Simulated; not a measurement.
Geometry relaxation, with input and output: Ge2H3 (part 1 of 3)

- system: Ge2H3 (30 atoms in the cell)
- method: DFT PBEsol, scalar-relativistic, plane waves, PAW, no spin polarisation

The structure derives from an entry of the Crystallography Open Database. It belongs to a series of runs on one base structure; here: wire along [1 1 1], 12 atoms a period, capped with H. Figures and captions count atoms from 1; the log counts them from 0 in places.

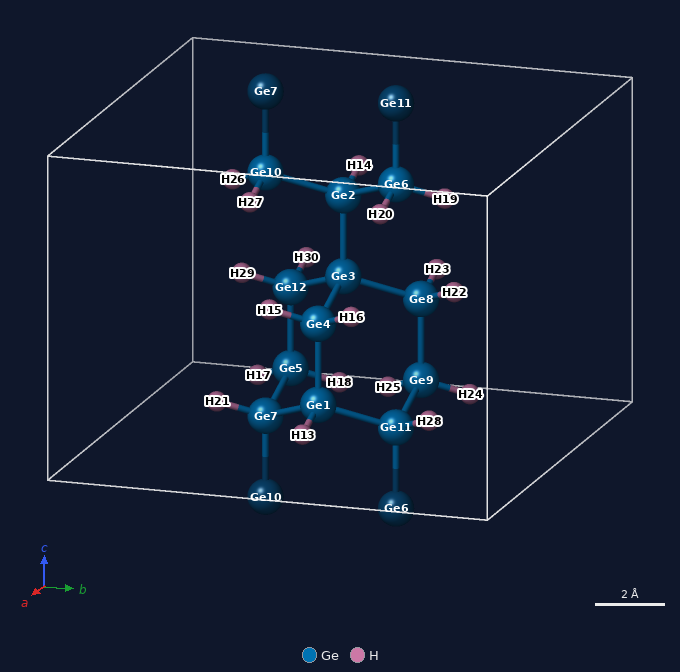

**Figure 1.** The structure as given in the input (ball-and-stick view of the cell of the calculation, with the vacuum cut short, seen slightly off an axis; neighbours outside the cell are drawn fainter; atoms are numbered from 1 in the order of the input).

Input file
```yaml
crystal:
  lattice:
    - [15.4, 0.0, 0.0]
    - [0.0, 15.8, 0.0]
    - [0.0, 0.0, 9.8307128693]
  atoms:
    - { symbol: Ge, position: [0.6128468139, 0.5, 0.1666666667] }
    - { symbol: Ge, position: [0.4623843954, 0.5, 0.75] }
    - { symbol: Ge, position: [0.4623843954, 0.5, 0.5] }
    - { symbol: Ge, position: [0.6128468139, 0.5, 0.4166666667] }
    - { symbol: Ge, position: [0.3871531861, 0.3729945657, 0.1666666667] }
    - { symbol: Ge, position: [0.5376156046, 0.6270054343, 0.8333333333] }
    - { symbol: Ge, position: [0.5376156046, 0.3729945657, 0.0833333333] }
    - { symbol: Ge, position: [0.3871531861, 0.6270054343, 0.4166666667] }
    - { symbol: Ge, position: [0.3871531861, 0.6270054343, 0.1666666667] }
    - { symbol: Ge, position: [0.5376156046, 0.3729945657, 0.8333333333] }
    - { symbol: Ge, position: [0.5376156046, 0.6270054343, 0.0833333333] }
    - { symbol: Ge, position: [0.3871531861, 0.3729945657, 0.4166666667] }
    - { symbol: H, position: [0.707127718, 0.5, 0.1144493616] }
    - { symbol: H, position: [0.3681034912, 0.5, 0.8022173051] }
    - { symbol: H, position: [0.6599872659, 0.4204174219, 0.4688839718] }
    - { symbol: H, position: [0.6599872659, 0.5795825781, 0.4688839718] }
    - { symbol: H, position: [0.3400127341, 0.2934119876, 0.1144493616] }
    - { symbol: H, position: [0.3400127341, 0.4525771439, 0.1144493616] }
    - { symbol: H, position: [0.4904751525, 0.7065880124, 0.7811160282] }
    - { symbol: H, position: [0.6318965088, 0.6270054343, 0.7811160282] }
    - { symbol: H, position: [0.5847560567, 0.2934119876, 0.1355506384] }
    - { symbol: H, position: [0.4342936382, 0.7065880124, 0.4688839718] }
    - { symbol: H, position: [0.292872282, 0.6270054343, 0.4688839718] }
    - { symbol: H, position: [0.3400127341, 0.7065880124, 0.1144493616] }
    - { symbol: H, position: [0.3400127341, 0.5474228561, 0.1144493616] }
    - { symbol: H, position: [0.4904751525, 0.2934119876, 0.7811160282] }
    - { symbol: H, position: [0.6318965088, 0.3729945657, 0.7811160282] }
    - { symbol: H, position: [0.5847560567, 0.7065880124, 0.1355506384] }
    - { symbol: H, position: [0.4342936382, 0.2934119876, 0.4688839718] }
    - { symbol: H, position: [0.292872282, 0.3729945657, 0.4688839718] }
basis:
  ecutwfc: 420
kpoints:
  mp_grid: { grid: [1, 1, 6] }
hamiltonian:
  xc: pbesol
scf:
  occupations: { method: gaussian, width: 0.05 }
output:
  forces: true
  stress: true
  eigenvalues: true
  populations: true
  write_density: true
  write_potential: true
  elf: true
  volumetric_format: npy
relax:
  adjacent_minimum: "off"
  f_tol: 0.02
  max_steps: 45
  cell: { fix: [a, b, alpha, beta, gamma], stress_tol: 0.03 }
```

Launch command:
```bash
dft run input.yaml --threads 4 --pin off --max-ram 11264MiB --backend cpu --events-out ev --progress --plain --runs-dir out
```

Output
```
Engine: dft, x86_64-unknown-linux-gnu
Pseudopotentials: kind: paw
Pseudopotential: Ge, paw, valence charge 14, recommended cutoff 420 eV (normal), Ge.paw
Pseudopotential: H, paw, valence charge 1, recommended cutoff 420 eV (normal), H.paw
Functional definition: PBEsol
  exchange = pbesol_x
  correlation = pbesol_c
Crystal: 30 atoms, lattice volume = 2392.009 Å³
Basis set: ecut = 420 eV, 46783 PW (Γ), exchange–correlation on 216×216×144 points (8 copies of the dense FFT grid, shifted against one another)
Bands: 123, of which v1, the nominal top of the filled ones, is band 93 counted from 1 (92 counted from 0)
Symmetry: 2 space group operations
Space group: Pm (ITA 6), of the structure as read, at distance tolerance 1.3e-4 Å
k-points: 4 of 6 (time reversal used)
Non-local potential: Ge, projectors of the file, l = 0: 2, l = 1: 2, l = 2: 3, l = 3: 1
Non-local potential: H, projectors of the file, l = 0: 2, l = 1: 1
PAW form: soft (Blöchl's): semilocal exchange-correlation on the pseudo side does not see the compensation charge
PAW frozen core: Ge, regenerated for the run's functional, and the local potential with it (the file was generated under x = pbe(κ = 0.804, μ = 0.2195149727645171), c = pbe(β = 0.06672455060314922))
PAW one-centre angular grid: Ge, 590 points (default); XC on 64 Gauss nodes
PAW one-centre angular grid: H, 110 points (default); XC on 64 Gauss nodes
Initial density: superposition of atomic densities (neutral atoms: chi_scale 0, normalization atom), corrected by the library's trained network
Initial wavefunctions: pseudopotential atomic-orbital guess
Functional: x = pbesol(κ = 0.804, μ = 0.12345679012345678), c = pbesol(β = 0.046)
SCF iter   1: F=—  HF=-51318.993975 eV  |F-HF|=—  |Δ(HF+E_count)|=         —  Δρ=2.16e-3  dr2=1.74e-1  ethr=1.77e-3  ⟨swp⟩=7.2  Hψ=2152  notcnv=0  defer=23
preconditioner: auto → Resta (q_TF=auto, 1.782 Å⁻¹)  ε∞=1.4  [insulator: Δε(μ)=3.414 eV  Ē_g=9.275 eV  σ=0.050 eV  W_gap=1.00  n_scr=224 (ndim 8)  ℏωp=6.2 eV  f_vac=0.773  D(μ)=0.00/eV (n_scr^D=0)  ε∞_Penn≈1.4  vacuum switching on, ρ_ref=6.2e-3 e/Å³]
SCF iter   2: F=—  HF=-51318.960485 eV  |F-HF|=—  |Δ(HF+E_count)|=   3.35e-2  Δρ=6.47e-4  dr2=1.74e-2  ethr=9.34e-5  ⟨swp⟩=3.0  Hψ=696  notcnv=0  defer=100
SCF iter   3: F=—  HF=-51318.965984 eV  |F-HF|=—  |Δ(HF+E_count)|=   5.50e-3  Δρ=2.96e-4  dr2=3.03e-3  ethr=9.35e-6  ⟨swp⟩=2.0  Hψ=517  notcnv=0  defer=100
SCF iter   4: F=—  HF=-51318.969255 eV  |F-HF|=—  |Δ(HF+E_count)|=   3.27e-3  Δρ=8.03e-5  dr2=2.62e-4  ethr=1.63e-6  ⟨swp⟩=2.0  Hψ=524  notcnv=0  defer=100
SCF iter   5: F=—  HF=-51318.969623 eV  |F-HF|=—  |Δ(HF+E_count)|=   3.68e-4  Δρ=2.39e-5  dr2=2.56e-5  ethr=1.41e-7  ⟨swp⟩=3.0  Hψ=764  notcnv=0  defer=100
SCF iter   6: F=—  HF=-51318.969957 eV  |F-HF|=—  |Δ(HF+E_count)|=   3.34e-4  Δρ=8.94e-6  dr2=3.21e-6  ethr=1.37e-8  ⟨swp⟩=2.0  Hψ=863  notcnv=0  defer=100
SCF iter   7: F=—  HF=-51318.969962 eV  |F-HF|=—  |Δ(HF+E_count)|=   4.82e-6  Δρ=3.20e-6  dr2=3.76e-7  ethr=1.73e-9  ⟨swp⟩=2.0  Hψ=524  notcnv=0  defer=100
SCF iter   8: F=-51318.969964 eV  HF=-51318.969963 eV  |F-HF|=1.64e-7  |Δ(HF+E_count)|=   1.27e-6  Δρ=1.01e-6  dr2=3.50e-8  ethr=5.38e-11  ⟨swp⟩=21.2  Hψ=4160  notcnv=0
SCF 1 converged in 8 iterations: F = -51318.969964 eV  dr2 = 3.50e-8
  greatest PAW one-centre occupation: 0.998 electrons in one spin orbital (limit 2), on the Ge atom at site 8 (counted from 0), in its partial waves of l = 2
relax step   1: F+E_penalty+E_count = -51318.96996351 eV  Δ(F+E_penalty+E_count) = +0.000e0 eV  max|allowed force component| = 5.512e-1 eV/Å  Δτ_max = 0.0000 Å  P = -0.180 GPa  Ω = 2392.009 Å³  fix = [a, b, alpha, beta, gamma]  reactions: a -0.201, b -0.054 GPa; beta +0.002 GPa/rad  (8 SCF iters, dr2 threshold 1.00e-7 eV, accepted)
Crystal: 30 atoms, lattice volume = 2387.469 Å³
Basis set: ecut = 420 eV, 46691 PW (Γ), exchange–correlation on 216×216×144 points (8 copies of the dense FFT grid, shifted against one another)
Initial density: handed on by an earlier stage of this run
Initial wavefunctions: those handed on with the density
iter 1 solved again at ethr=1.55e-4 eV; its pass at ethr=3.10e-3 eV (dr2=2.89e-1 eV) is discarded
SCF iter   1: F=—  HF=-51319.214498 eV  |F-HF|=—  |Δ(HF+E_count)|=         —  Δρ=4.68e-3  dr2=2.93e-1  ethr=1.55e-4  ⟨swp⟩=4.8  Hψ=2130  notcnv=0
preconditioner: auto → Resta (q_TF=auto, 1.783 Å⁻¹)  ε∞=1.4  [insulator: Δε(μ)=3.416 eV  Ē_g=9.353 eV  σ=0.050 eV  W_gap=1.00  n_scr=224 (ndim 8)  ℏωp=6.2 eV  f_vac=0.772  D(μ)=0.00/eV (n_scr^D=0)  ε∞_Penn≈1.4  vacuum switching on, ρ_ref=6.3e-3 e/Å³]
SCF iter   2: F=—  HF=-51319.157967 eV  |F-HF|=—  |Δ(HF+E_count)|=   5.65e-2  Δρ=2.14e-3  dr2=5.54e-2  ethr=1.55e-4  ⟨swp⟩=3.5  Hψ=724  notcnv=0
SCF iter   3: F=—  HF=-51319.151889 eV  |F-HF|=—  |Δ(HF+E_count)|=   6.08e-3  Δρ=4.15e-4  dr2=8.00e-3  ethr=2.98e-5  ⟨swp⟩=2.0  Hψ=733  notcnv=0
SCF iter   4: F=—  HF=-51319.150042 eV  |F-HF|=—  |Δ(HF+E_count)|=   1.85e-3  Δρ=9.68e-5  dr2=2.47e-4  ethr=4.30e-6  ⟨swp⟩=2.0  Hψ=584  notcnv=0
SCF iter   5: F=—  HF=-51319.150403 eV  |F-HF|=—  |Δ(HF+E_count)|=   3.61e-4  Δρ=2.79e-5  dr2=4.37e-5  ethr=1.33e-7  ⟨swp⟩=3.0  Hψ=864  notcnv=0
SCF iter   6: F=-51319.150409 eV  HF=-51319.150408 eV  |F-HF|=1.13e-6  |Δ(HF+E_count)|=   5.35e-6  Δρ=7.75e-6  dr2=2.60e-6  ethr=1.61e-9  ⟨swp⟩=17.5  Hψ=4500  notcnv=0
SCF 2 converged in 6 iterations: F = -51319.150409 eV  dr2 = 2.60e-6
[... from here on the iterations of each SCF are left out, up to the last one ...]
relax step   2: F+E_penalty+E_count = -51319.15040936 eV  Δ(F+E_penalty+E_count) = -1.804e-1 eV  max|allowed force component| = 3.449e-1 eV/Å  Δτ_max = 0.1992 Å  P = -0.032 GPa  Ω = 2387.469 Å³  energy of the carried Pulay correction = +4.496e-4 eV  fix = [a, b, alpha, beta, gamma]  reactions: a -0.017, b -0.006 GPa; beta +0.001 GPa/rad  (6 SCF iters, dr2 threshold 3.00e-6 eV, accepted)
Crystal: 30 atoms, lattice volume = 2380.088 Å³
Basis set: ecut = 420 eV, 46563 PW (Γ), exchange–correlation on 216×216×144 points (8 copies of the dense FFT grid, shifted against one another)
preconditioner: auto → Resta (q_TF=auto, 1.784 Å⁻¹)  ε∞=1.4  [insulator: Δε(μ)=3.466 eV  Ē_g=9.362 eV  σ=0.050 eV  W_gap=1.00  n_scr=224 (ndim 8)  ℏωp=6.2 eV  f_vac=0.772  D(μ)=0.00/eV (n_scr^D=0)  ε∞_Penn≈1.4  vacuum switching on, ρ_ref=6.4e-3 e/Å³]
SCF 3 converged in 8 iterations: F = -51319.205274 eV  dr2 = 4.40e-9
relax step   3: F+E_penalty+E_count = -51319.20527374 eV  Δ(F+E_penalty+E_count) = -5.486e-2 eV  max|allowed force component| = 7.275e-2 eV/Å  Δτ_max = 0.0562 Å  P = -0.006 GPa  Ω = 2380.088 Å³  energy of the carried Pulay correction = +1.182e-3 eV  fix = [a, b, alpha, beta, gamma]  reactions: a +0.008, b +0.005 GPa; beta +0.014 GPa/rad  (8 SCF iters, dr2 threshold 3.00e-6 eV, accepted)
Crystal: 30 atoms, lattice volume = 2373.695 Å³
Basis set: ecut = 420 eV, 46391 PW (Γ), exchange–correlation on 216×216×144 points (8 copies of the dense FFT grid, shifted against one another)
preconditioner: auto → Resta (q_TF=auto, 1.785 Å⁻¹)  ε∞=1.4  [insulator: Δε(μ)=3.491 eV  Ē_g=9.359 eV  σ=0.050 eV  W_gap=1.00  n_scr=224 (ndim 8)  ℏωp=6.2 eV  f_vac=0.771  D(μ)=0.00/eV (n_scr^D=0)  ε∞_Penn≈1.4  vacuum switching on, ρ_ref=6.4e-3 e/Å³]
SCF 4 converged in 7 iterations: F = -51319.226946 eV  dr2 = 5.46e-8
relax step   4: F+E_penalty+E_count = -51319.22694610 eV  Δ(F+E_penalty+E_count) = -2.167e-2 eV  max|allowed force component| = 7.479e-2 eV/Å  Δτ_max = 0.0914 Å  P = -0.007 GPa  Ω = 2373.695 Å³  energy of the carried Pulay correction = +1.819e-3 eV  fix = [a, b, alpha, beta, gamma]  reactions: a -0.008, b -0.013 GPa; beta +0.015 GPa/rad  (7 SCF iters, dr2 threshold 3.31e-7 eV, accepted)
Crystal: 30 atoms, lattice volume = 2371.197 Å³
Basis set: ecut = 420 eV, 46335 PW (Γ), exchange–correlation on 216×216×144 points (8 copies of the dense FFT grid, shifted against one another)
preconditioner: auto → Resta (q_TF=auto, 1.785 Å⁻¹)  ε∞=1.4  [insulator: Δε(μ)=3.498 eV  Ē_g=9.362 eV  σ=0.050 eV  W_gap=1.00  n_scr=224 (ndim 8)  ℏωp=6.2 eV  f_vac=0.771  D(μ)=0.00/eV (n_scr^D=0)  ε∞_Penn≈1.4  vacuum switching on, ρ_ref=6.4e-3 e/Å³]
SCF 5 converged in 7 iterations: F = -51319.236031 eV  dr2 = 3.05e-8
relax step   5: F+E_penalty+E_count = -51319.23603127 eV  Δ(F+E_penalty+E_count) = -9.085e-3 eV  max|allowed force component| = 5.813e-2 eV/Å  Δτ_max = 0.0744 Å  P = +0.001 GPa  Ω = 2371.197 Å³  energy of the carried Pulay correction = +2.068e-3 eV  fix = [a, b, alpha, beta, gamma]  reactions: a -0.004, b +0.002 GPa; beta +0.006 GPa/rad  (7 SCF iters, dr2 threshold 3.50e-7 eV, accepted)
Crystal: 30 atoms, lattice volume = 2371.769 Å³
Basis set: ecut = 420 eV, 46359 PW (Γ), exchange–correlation on 216×216×144 points (8 copies of the dense FFT grid, shifted against one another)
preconditioner: auto → Resta (q_TF=auto, 1.785 Å⁻¹)  ε∞=1.4  [insulator: Δε(μ)=3.487 eV  Ē_g=9.363 eV  σ=0.050 eV  W_gap=1.00  n_scr=224 (ndim 8)  ℏωp=6.2 eV  f_vac=0.770  D(μ)=0.00/eV (n_scr^D=0)  ε∞_Penn≈1.4  vacuum switching on, ρ_ref=6.4e-3 e/Å³]
SCF 6 converged in 7 iterations: F = -51319.238334 eV  dr2 = 1.86e-8
relax step   6: F+E_penalty+E_count = -51319.23833354 eV  Δ(F+E_penalty+E_count) = -2.302e-3 eV  max|allowed force component| = 5.127e-2 eV/Å  Δτ_max = 0.0597 Å  P = +0.003 GPa  Ω = 2371.769 Å³  energy of the carried Pulay correction = +2.011e-3 eV  fix = [a, b, alpha, beta, gamma]  reactions: a +0.001, b +0.011 GPa; beta -0.008 GPa/rad  (7 SCF iters, dr2 threshold 2.11e-7 eV, accepted)
Crystal: 30 atoms, lattice volume = 2370.314 Å³
Basis set: ecut = 420 eV, 46319 PW (Γ), exchange–correlation on 216×216×144 points (8 copies of the dense FFT grid, shifted against one another)
preconditioner: auto → Resta (q_TF=auto, 1.785 Å⁻¹)  ε∞=1.4  [insulator: Δε(μ)=3.493 eV  Ē_g=9.363 eV  σ=0.050 eV  W_gap=1.00  n_scr=224 (ndim 8)  ℏωp=6.2 eV  f_vac=0.770  D(μ)=0.00/eV (n_scr^D=0)  ε∞_Penn≈1.4  vacuum switching on, ρ_ref=6.4e-3 e/Å³]
SCF 7 converged in 6 iterations: F = -51319.241010 eV  dr2 = 6.05e-8
relax step   7: F+E_penalty+E_count = -51319.24100969 eV  Δ(F+E_penalty+E_count) = -2.676e-3 eV  max|allowed force component| = 4.060e-3 eV/Å  Δτ_max = 0.0277 Å  P = +0.000 GPa  Ω = 2370.314 Å³  energy of the carried Pulay correction = +2.156e-3 eV  fix = [a, b, alpha, beta, gamma]  reactions: a +0.000, b +0.002 GPa; beta -0.001 GPa/rad  (6 SCF iters, dr2 threshold 1.64e-7 eV, accepted)
Crystal: 30 atoms, lattice volume = 2369.641 Å³
Basis set: ecut = 420 eV, 46303 PW (Γ), exchange–correlation on 216×216×144 points (8 copies of the dense FFT grid, shifted against one another)
preconditioner: auto → Resta (q_TF=auto, 1.785 Å⁻¹)  ε∞=1.4  [insulator: Δε(μ)=3.491 eV  Ē_g=9.363 eV  σ=0.050 eV  W_gap=1.00  n_scr=224 (ndim 8)  ℏωp=6.2 eV  f_vac=0.770  D(μ)=0.00/eV (n_scr^D=0)  ε∞_Penn≈1.4  vacuum switching on, ρ_ref=6.4e-3 e/Å³]
SCF 8 converged in 9 iterations: F = -51319.241315 eV  dr2 = 1.51e-11
relax step   8: F+E_penalty+E_count = -51319.24131483 eV  Δ(F+E_penalty+E_count) = -3.051e-4 eV  max|allowed force component| = 8.108e-3 eV/Å  Δτ_max = 0.0206 Å  P = -0.001 GPa  Ω = 2369.641 Å³  energy of the carried Pulay correction = +2.223e-3 eV  fix = [a, b, alpha, beta, gamma]  reactions: a -0.000, b -0.002 GPa; beta -0.000 GPa/rad  (9 SCF iters, accepted)
Initial wavefunctions: pseudopotential atomic-orbital guess (no wavefunctions were taken with the density)
iter 1 solved again at ethr=1.02e-7 eV; its pass at ethr=3.10e-3 eV (dr2=1.90e-4 eV) is discarded
SCF iter   1: F=—  HF=-51319.238834 eV  |F-HF|=—  |Δ(HF+E_count)|=         —  Δρ=1.02e-5  dr2=2.56e-7  ethr=1.02e-7  ⟨swp⟩=5.5  Hψ=3823  notcnv=0
preconditioner: auto → Resta (q_TF=auto, 1.785 Å⁻¹)  ε∞=1.4  [insulator: Δε(μ)=3.490 eV  Ē_g=9.363 eV  σ=0.050 eV  W_gap=1.00  n_scr=224 (ndim 8)  ℏωp=6.2 eV  f_vac=0.770  D(μ)=0.00/eV (n_scr^D=0)  ε∞_Penn≈1.4  vacuum switching on, ρ_ref=6.4e-3 e/Å³]
SCF iter   2: F=—  HF=-51319.239087 eV  |F-HF|=—  |Δ(HF+E_count)|=   2.53e-4  Δρ=5.25e-6  dr2=7.95e-8  ethr=1.38e-10  ⟨swp⟩=2.0  Hψ=864  notcnv=0
SCF iter   3: F=—  HF=-51319.239087 eV  |F-HF|=—  |Δ(HF+E_count)|=   4.85e-7  Δρ=1.29e-6  dr2=1.09e-8  ethr=4.27e-11  ⟨swp⟩=3.0  Hψ=864  notcnv=0
SCF iter   4: F=—  HF=-51319.239087 eV  |F-HF|=—  |Δ(HF+E_count)|=   2.67e-8  Δρ=1.59e-7  dr2=5.35e-10  ethr=5.88e-12  ⟨swp⟩=2.0  Hψ=864  notcnv=0
SCF iter   5: F=-51319.239087 eV  HF=-51319.239087 eV  |F-HF|=7.28e-12  |Δ(HF+E_count)|=  3.86e-10  Δρ=4.90e-8  dr2=2.62e-11  ethr=1.00e-12  ⟨swp⟩=11.0  Hψ=2528  notcnv=0
SCF 9 converged in 5 iterations: F = -51319.239087 eV  dr2 = 2.62e-11
relax step   9: F+E_penalty+E_count = -51319.23908702 eV  Δ(F+E_penalty+E_count) = +2.228e-3 eV  max|allowed force component| = 7.987e-3 eV/Å  Δτ_max = 0.0000 Å  P = -0.002 GPa  Ω = 2369.641 Å³  fix = [a, b, alpha, beta, gamma]  reactions: a -0.000, b -0.002 GPa; beta -0.000 GPa/rad  stress off target by 2.12e-3 GPa on what of the cell is left free  SCF on the basis re-selected at this cell (its energy is not comparable with the rows above)  (5 SCF iters)
```

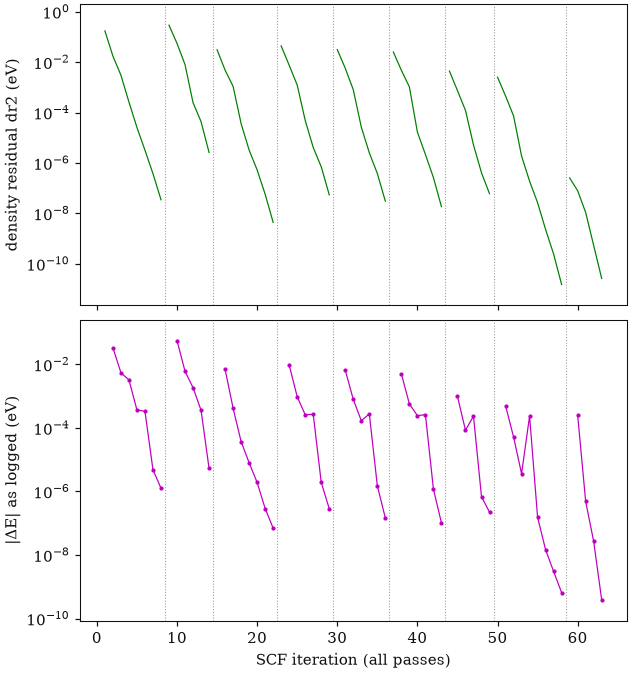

**Figure 2.** Convergence of the self-consistent field: density residual dr2 and size of the energy change against the SCF iteration. The dotted lines part the SCF passes of the relaxation: geometry steps, rejected trials and re-solves on a re-selected basis. The 9 passes take 5 to 9 iterations each, 63 in all.

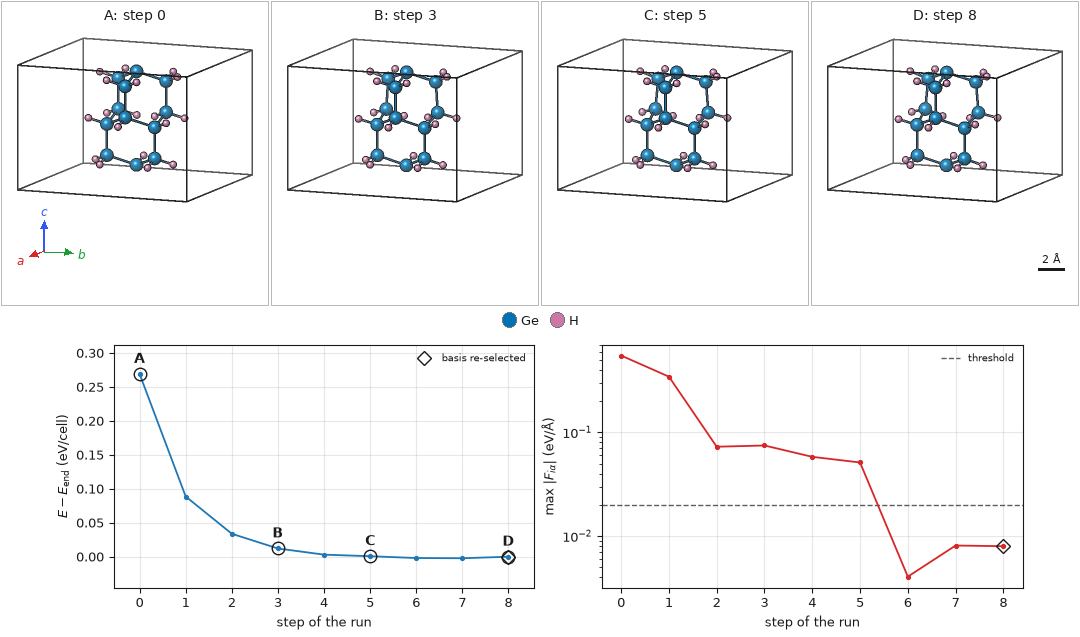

**Figure 3.** Frames of the relaxation (ball-and-stick view of the cell of the calculation, with the vacuum cut short (origin shifted), seen slightly off an axis) above the curves, on which the letters mark them (the first geometry is step 0 here and step 1 in the log).

The PBEsol cell relaxation behind this (30 atoms in its input) took 6.6 min of wall time on 4 threads of Intel Xeon Platinum 8259CL (Skylake/Cascade Lake), with a peak memory of 4.4 GiB. The host was shared, so the time is rough. The program was a development build.
